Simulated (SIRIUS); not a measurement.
```xyz
4
Lattice="4.2546 0.0000 0.0000 0.0000 2.4566 0.0000 -1.3791 0.0000 3.5028" Properties=species:S:1:pos:R:3 pbc="T T T"
C    -0.6700    0.0000    3.5025
C     1.4574    1.2283    3.5025
C     1.4182    1.2283    0.0003
C     3.5455    0.0000    0.0003
```

Space group C2/m; a structure from a database of computed crystals, not necessarily the ambient phase.

Method: SIRIUS 7.12.0, Kohn-Sham DFT of a periodic cell, PBE, all-electron FP-LAPW.

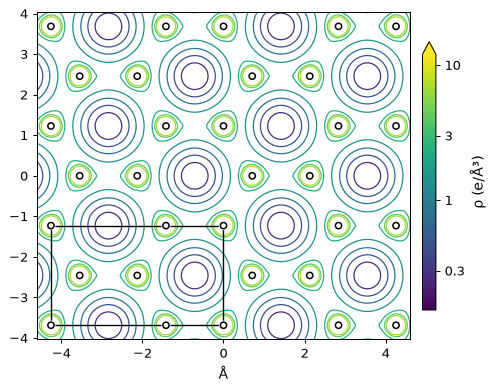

C. Total electron density on the (001) plane of the conventional cell. Circles mark the nuclei in the plane (C).

The calculation treats all electrons.

Q: Read the bonding off the picture.

A: The section cuts through C sites. C–C (1.42 Å): ρ at the midpoint is about 2 e/Å³. Between the atoms the lowest density in this plane is 0.15 e/Å³.

Timing: the PBE single point behind this (2 atoms in its input) took 3.3 min on 2 threads of Arm Neoverse V2. The host was shared with other jobs, which can slow a run.
